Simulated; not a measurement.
Geometry relaxation of ZrHCl₃O

The run: geometry relaxation of ZrHCl₃O. Method and program: RKS PBE0-D4/def2-SVP.

The input holds or restrains some coordinates. Forces given for the steps count only the free coordinates. Figures and captions count atoms from 1; the log counts them from 0 in places.

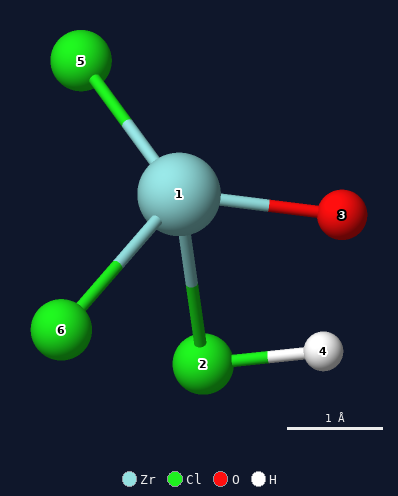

**Figure 1.** The structure as given in the input (ball-and-stick view, seen at a tilt; atoms are numbered from 1 in the order of the input). Sticks mark near contacts. Bond lengths as drawn: Cl–H 1.29 Å, Cl–Zr 2.29 to 2.56 Å and O–Zr 1.73 Å.

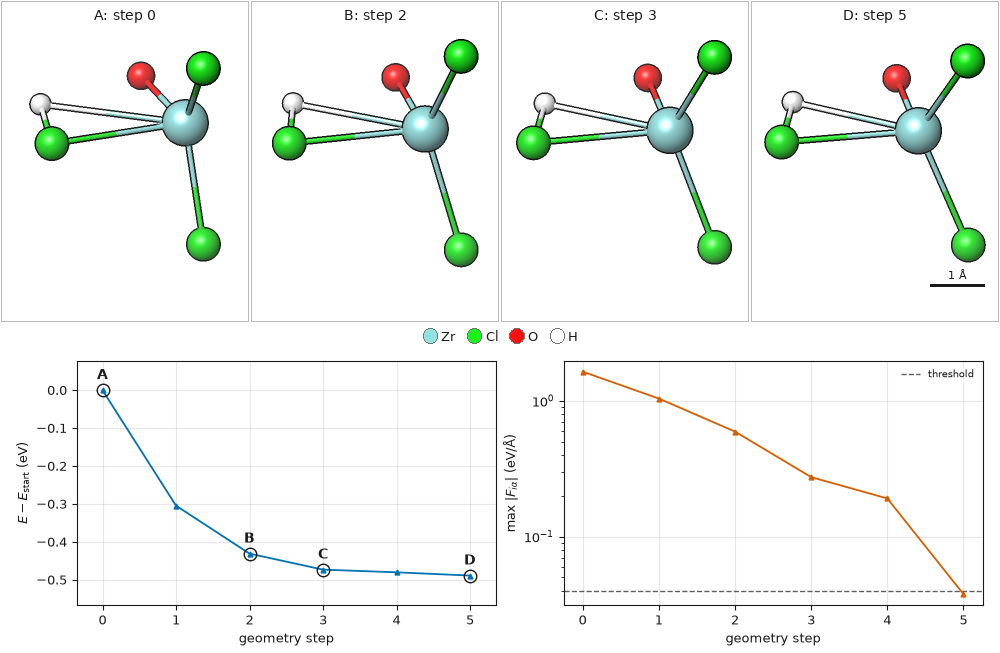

**Figure 2.** Frames of the restrained relaxation (ball-and-stick view, seen at an oblique angle) above the curves, on which the letters mark them (the first geometry is step 0 here and step 1 in the log).

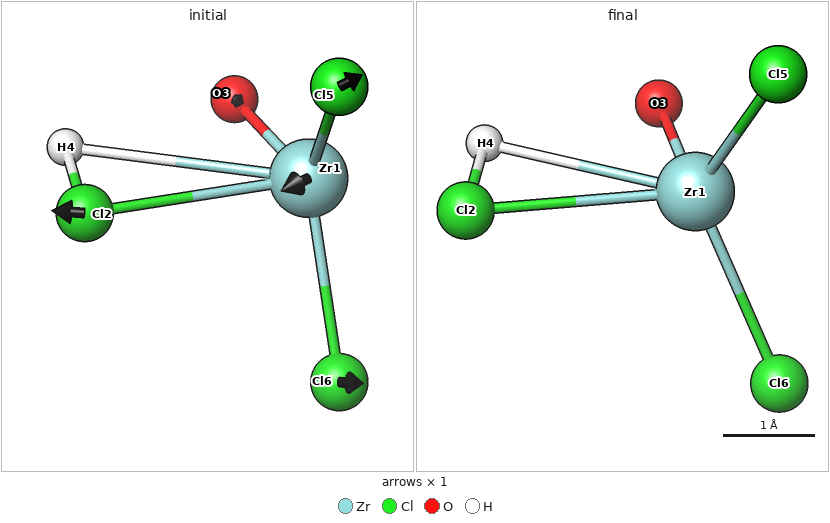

**Figure 3.** Before (left) and after (right) the restrained relaxation, at one scale (ball-and-stick view, seen at an oblique angle). The black arrows give the displacements, at true length. The largest move after the best rigid fit is that of Zr1, 0.40 Å. Largest moves by element: Zr 0.40 Å, Cl 0.38 Å, O 0.13 Å, H 0.07 Å. Among the contacts that change: Zr1–H4 2.746 → 2.494 Å, Zr1–Cl5 2.285 → 2.382 Å, Zr1–O3 1.732 → 1.749 Å. Among the angles that change: Cl2–Zr1–Cl5 91.0° → 109.6°, H4–Zr1–Cl6 104.4° → 118.7°, H4–Zr1–Cl5 104.4° → 117.5°. The energy falls by 0.489 eV in 5 geometry steps. Largest force component: 1.6 eV/Å at the start, 0.038 eV/Å at the end. (Atoms are counted from 1 in the order of the input.)

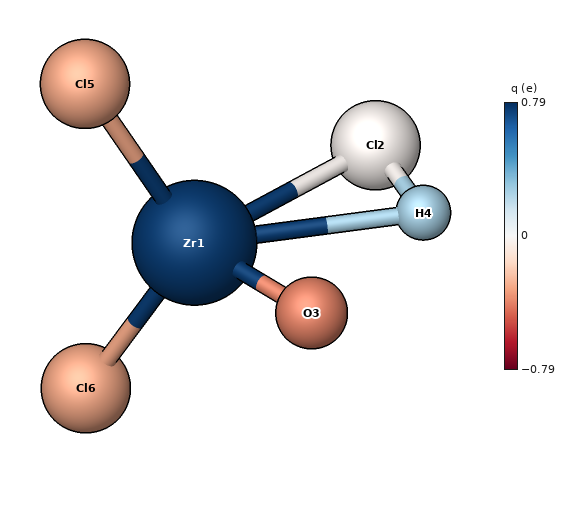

**Figure 4.** Mulliken charges, as the colour of each atom (ball-and-stick view, seen at a tilt; atoms are numbered from 1 in the order of the input). By element: Zr +0.75, Cl −0.30 to −0.03, O −0.39 and H +0.26 e.

These pictures come from the run below.

Input file:
```yaml
crystal:
  periodic: [false, false, false]
  atoms:
    - {symbol: Zr, position_ang: [0.606900, 0.278500, 0.586700]}
    - {symbol: Cl, position_ang: [-1.316500, -0.252600, -1.012000]}
    - {symbol: O, position_ang: [1.129700, -1.187900, -0.172500]}
    - {symbol: H, position_ang: [-0.598500, -1.280900, -1.324600]}
    - {symbol: Cl, position_ang: [0.980200, 2.275000, -0.460500]}
    - {symbol: Cl, position_ang: [-0.801700, 0.167900, 2.382900]}
basis:
  gaussian: {orbitals: def2-SVP}
hamiltonian: {xc: pbe0, dispersion: d4}
relax: {f_tol: 0.04, max_steps: 150, escape_saddle: false, constraints: [{distance: [1, 3]}, {distance: [0, 1]}, {distance: [2, 3]}]}
```

Run as:
```bash
dft run in.yaml --threads 8 --pin off --events-out ev --progress --plain --max-ram 19148MiB
```

The program's output:
```
Functional definition: PBE0
  name "PBE0"
  cite "Adamo & Barone, J. Chem. Phys. 110, 6158 (1999) doi:10.1063/1.478522"
  cite "Perdew, Burke & Ernzerhof, Phys. Rev. Lett. 77, 3865 (1996) doi:10.1103/PhysRevLett.77.3865"
  parent pbe
  parameter a = 0.25
  parameter kappa = 0.804
  parameter beta = 0.06672455060314922
  exchange = (1 - a)*pbe_x(kappa = kappa, mu = beta*pi^2/3) + a*exact_x
  correlation = pbe_c(beta = beta)
1062 factors; integrals over basis functions are off by at most 4.7e-4 eV
mean field evaluation 1: about -40880.0101 eV, gradient 6.8e1 eV
mean field evaluation 2: about -40725.3775 eV, gradient 2.3e2 eV
mean field evaluation 4: about -40888.7745 eV, gradient 1.0e1 eV
mean field evaluation 8: about -40889.0970 eV, gradient 3.8e-1 eV
mean field evaluation 16: about -40889.0973 eV, gradient 4.2e-5 eV
mean field -40889.09732888 eV, -1502.6466112109 hartree, gradient 4.2e-5 eV, S^2 0.000000; 0 other end points of the search recorded, 0 dependent functions left out
the calculation of the forces begins
reference -40889.09738586 eV, -1502.6466133047 hartree; 36, 36 occupied and 68, 68 virtual orbitals, 1062 factors
relax step   1: F+E_penalty+E_count = -40889.29541508 eV  Δ(F+E_penalty+E_count) = +0.000e0 eV  max|allowed force component| = 1.642e0 eV/Å  Δτ_max = 0.0000 Å  (28 SCF iters, accepted)
  distance Cl 1 - H 3 held at 1.292534 Å   reaction = -5.5015e-1 eV/Å
  distance Zr 0 - Cl 1 held at 2.556829 Å   reaction = -9.2865e-1 eV/Å
  distance O 2 - H 3 held at 2.079100 Å   reaction = -2.5759e-1 eV/Å
these checks for a lower state are left out or cut short: starts, cluster_reference, orbital_swaps, neighbouring_geometries, increment
1062 factors; integrals over basis functions are off by at most 3.6e-4 eV
mean field -40889.41361961 eV, -1502.6582346807 hartree, gradient 2.1e-5 eV, S^2 0.000000; 0 other end points of the search recorded, 0 dependent functions left out
the calculation of the forces begins
reference -40889.41367766 eV, -1502.6582368140 hartree; 36, 36 occupied and 68, 68 virtual orbitals, 1062 factors
relax step   2: F+E_penalty+E_count = -40889.59995879 eV  Δ(F+E_penalty+E_count) = -3.045e-1 eV  max|allowed force component| = 1.041e0 eV/Å  Δτ_max = 0.2164 Å  (37 SCF iters, accepted)
  distance Cl 1 - H 3 held at 1.292534 Å   reaction = -8.2811e-1 eV/Å
  distance Zr 0 - Cl 1 held at 2.556829 Å   reaction = -6.4238e-1 eV/Å
  distance O 2 - H 3 held at 2.079100 Å   reaction = +2.6772e-1 eV/Å
these checks for a lower state are left out or cut short: starts, cluster_reference, orbital_swaps, neighbouring_geometries, increment
1062 factors; integrals over basis functions are off by at most 4.1e-4 eV
mean field evaluation 32: about -40889.5441 eV, gradient 1.3e-5 eV
mean field -40889.54411663 eV, -1502.6630303577 hartree, gradient 1.3e-5 eV, S^2 0.000000; 0 other end points of the search recorded, 0 dependent functions left out
the calculation of the forces begins
reference -40889.54417493 eV, -1502.6630325000 hartree; 36, 36 occupied and 68, 68 virtual orbitals, 1062 factors
relax step   3: F+E_penalty+E_count = -40889.72639168 eV  Δ(F+E_penalty+E_count) = -1.264e-1 eV  max|allowed force component| = 5.945e-1 eV/Å  Δτ_max = 0.1868 Å  (33 SCF iters, accepted)
  distance Cl 1 - H 3 held at 1.292534 Å   reaction = -7.4251e-1 eV/Å
  distance Zr 0 - Cl 1 held at 2.556829 Å   reaction = -8.2081e-1 eV/Å
  distance O 2 - H 3 held at 2.079100 Å   reaction = +4.5910e-3 eV/Å
these checks for a lower state are left out or cut short: starts, cluster_reference, orbital_swaps, neighbouring_geometries, increment
1062 factors; integrals over basis functions are off by at most 3.6e-4 eV
mean field -40889.58768551 eV, -1502.6646314847 hartree, gradient 7.3e-6 eV, S^2 0.000000; 0 other end points of the search recorded, 0 dependent functions left out
the calculation of the forces begins
reference -40889.58774440 eV, -1502.6646336485 hartree; 36, 36 occupied and 68, 68 virtual orbitals, 1062 factors
relax step   4: F+E_penalty+E_count = -40889.76863048 eV  Δ(F+E_penalty+E_count) = -4.224e-2 eV  max|allowed force component| = 2.744e-1 eV/Å  Δτ_max = 0.1061 Å  (38 SCF iters, accepted)
  distance Cl 1 - H 3 held at 1.292534 Å   reaction = -8.2257e-1 eV/Å
  distance Zr 0 - Cl 1 held at 2.556829 Å   reaction = -9.5281e-1 eV/Å
  distance O 2 - H 3 held at 2.079100 Å   reaction = +1.1509e-1 eV/Å
these checks for a lower state are left out or cut short: starts, cluster_reference, orbital_swaps, neighbouring_geometries, increment
1062 factors; integrals over basis functions are off by at most 3.7e-4 eV
mean field -40889.59435514 eV, -1502.6648765888 hartree, gradient 1.4e-5 eV, S^2 0.000000; 0 other end points of the search recorded, 0 dependent functions left out
the calculation of the forces begins
reference -40889.59441422 eV, -1502.6648787601 hartree; 36, 36 occupied and 68, 68 virtual orbitals, 1062 factors
relax step   5: F+E_penalty+E_count = -40889.77570727 eV  Δ(F+E_penalty+E_count) = -7.077e-3 eV  max|allowed force component| = 1.911e-1 eV/Å  Δτ_max = 0.1049 Å  (32 SCF iters, accepted)
  distance Cl 1 - H 3 held at 1.292534 Å   reaction = -8.2972e-1 eV/Å
  distance Zr 0 - Cl 1 held at 2.556829 Å   reaction = -9.3449e-1 eV/Å
  distance O 2 - H 3 held at 2.079100 Å   reaction = +5.3982e-2 eV/Å
these checks for a lower state are left out or cut short: starts, cluster_reference, orbital_swaps, neighbouring_geometries, increment
1062 factors; integrals over basis functions are off by at most 3.8e-4 eV
mean field -40889.60304667 eV, -1502.6651959969 hartree, gradient 8.3e-6 eV, S^2 0.000000; 0 other end points of the search recorded, 0 dependent functions left out
the calculation of the forces begins
reference -40889.60310579 eV, -1502.6651981695 hartree; 36, 36 occupied and 68, 68 virtual orbitals, 1062 factors
relax step   6: F+E_penalty+E_count = -40889.78425735 eV  Δ(F+E_penalty+E_count) = -8.550e-3 eV  max|allowed force component| = 3.772e-2 eV/Å  Δτ_max = 0.0814 Å  (32 SCF iters, accepted)
  distance Cl 1 - H 3 held at 1.292534 Å   reaction = -8.4015e-1 eV/Å
  distance Zr 0 - Cl 1 held at 2.556829 Å   reaction = -9.3822e-1 eV/Å
  distance O 2 - H 3 held at 2.079100 Å   reaction = +9.1080e-2 eV/Å
1062 factors; integrals over basis functions are off by at most 3.8e-4 eV
mean field evaluation 64: about -40889.6026 eV, gradient 4.3e-1 eV
mean field -40889.60304667 eV, -1502.6651959969 hartree, gradient 8.3e-6 eV, S^2 0.000000; 1 other end points of the search recorded, 0 dependent functions left out
the calculation of the forces begins
reference -40889.60310579 eV, -1502.6651981695 hartree; 36, 36 occupied and 68, 68 virtual orbitals, 1062 factors
Total energy: -40889.78431647 eV, -1502.6718575390 hartree
Atom 0 at     0.253077     0.330731     0.409781 Å, force     0.631283     0.322417     0.627545 eV/Å
Atom 1 at    -1.509701    -0.445136    -1.271891 Å, force    -1.272256     0.271801    -0.590473 eV/Å
Atom 2 at     1.136824    -1.092940    -0.092327 Å, force    -0.062860    -0.025851    -0.062623 eV/Å
Atom 3 at    -0.534835    -1.292869    -1.312263 Å, force     0.705281    -0.548384     0.032642 eV/Å
Atom 4 at     1.257424     2.348983    -0.358025 Å, force    -0.011571    -0.021977     0.011817 eV/Å
Atom 5 at    -0.602689     0.151231     2.624724 Å, force     0.010123     0.001993    -0.018909 eV/Å
Dipole moment:    -0.714739    -0.161255    -0.568659 e Å
```

Trajectory as extended XYZ (Å, eV, eV/Å), 6 frames, from step=1 to step=6:
```
6
Properties=species:S:1:pos:R:3:forces:R:3 step=1 energy=-40889.29542
Zr    0.6069    0.2785    0.5867    0.5560  -0.2242   0.1861
Cl   -1.3165   -0.2526   -1.0120   -1.3754   0.2213  -0.6978
O     1.1297   -1.1879   -0.1725    0.9602  -1.2108  -0.2959
H    -0.5985   -1.2809   -1.3246    0.2839  -0.2392   0.0006
Cl    0.9802    2.2750   -0.4605    0.5613   1.6423  -0.8314
Cl   -0.8017    0.1679    2.3829   -0.9859  -0.1894   1.6383
6
Properties=species:S:1:pos:R:3:forces:R:3 step=2 energy=-40889.59996
Zr    0.4843    0.2287    0.4730    0.6086  -0.0596   0.3366
Cl   -1.4649   -0.2575   -1.1087   -1.0353   0.3729  -0.3723
O     1.2699   -1.2518   -0.1321   -0.7424   1.0549   0.3171
H    -0.5250   -1.1422   -1.1756    0.6788  -0.8557  -0.2089
Cl    1.0735    2.3415   -0.5532    0.0514  -0.4852   0.2728
Cl   -0.8377    0.0814    2.4966    0.4388  -0.0274  -0.3452
6
Properties=species:S:1:pos:R:3:forces:R:3 step=3 energy=-40889.72639
Zr    0.3637    0.3481    0.4858    0.7630  -0.2645   0.2831
Cl   -1.4479   -0.3598   -1.1739   -1.2282   0.2727  -0.5675
O     1.1467   -1.1151   -0.1078   -0.1994   0.5941   0.3150
H    -0.5511   -1.2826   -1.2961    0.5385  -0.4376   0.0132
Cl    1.2252    2.3646   -0.5192   -0.1026  -0.2783   0.2426
Cl   -0.7364    0.0448    2.6111    0.2288   0.1136  -0.2863
6
Properties=species:S:1:pos:R:3:forces:R:3 step=4 energy=-40889.76863
Zr    0.2773    0.3395    0.4254    0.6957   0.3481   0.6934
Cl   -1.5050   -0.4105   -1.2475   -1.2195   0.2887  -0.5502
O     1.1582   -1.0861   -0.0792   -0.1759   0.0947  -0.0394
H    -0.5351   -1.2645   -1.2723    0.6991  -0.5895   0.0012
Cl    1.2650    2.3492   -0.4494   -0.1388  -0.2354   0.1695
Cl   -0.6603    0.0723    2.6230    0.1394   0.0933  -0.2744
6
Properties=species:S:1:pos:R:3:forces:R:3 step=5 energy=-40889.77571
Zr    0.2672    0.3209    0.4176    0.4642   0.4075   0.7648
Cl   -1.5257   -0.4693   -1.2252   -1.2729   0.2620  -0.5640
O     1.1246   -1.1170   -0.0800    0.0803  -0.0831  -0.1408
H    -0.5017   -1.2448   -1.3690    0.6782  -0.5456   0.0125
Cl    1.2502    2.3437   -0.3725    0.0039  -0.0457  -0.0033
Cl   -0.6145    0.1665    2.6290    0.0462   0.0049  -0.0692
6
Properties=species:S:1:pos:R:3:forces:R:3 step=6 energy=-40889.78426
Zr    0.2531    0.3307    0.4098    0.6313   0.3224   0.6275
Cl   -1.5097   -0.4451   -1.2719   -1.2723   0.2718  -0.5905
O     1.1368   -1.0929   -0.0923   -0.0629  -0.0259  -0.0626
H    -0.5348   -1.2929   -1.3123    0.7053  -0.5484   0.0326
Cl    1.2574    2.3490   -0.3580   -0.0116  -0.0220   0.0118
Cl   -0.6027    0.1512    2.6247    0.0101   0.0020  -0.0189
```

Key numbers:

| quantity | value |
| --- | --- |
| outcome | converged under the restraints of the input |
| total energy | −40889.7843 eV |
| mean-field energy | −40889.6031 eV |
| dispersion energy | −0.1812 eV |
| SCF solution under orbital rotations | stable |
| largest force (length of the vector) at the end, held atoms and coordinates included | 1.429 eV/Å |
| dipole moment | 4.45 D |
| hardware | 8 threads of Arm Neoverse V2, 23 GiB of memory available, shared host |
| wall time | 7.5 s (CPU time 48 s) |
| peak memory | 0.26 GiB |
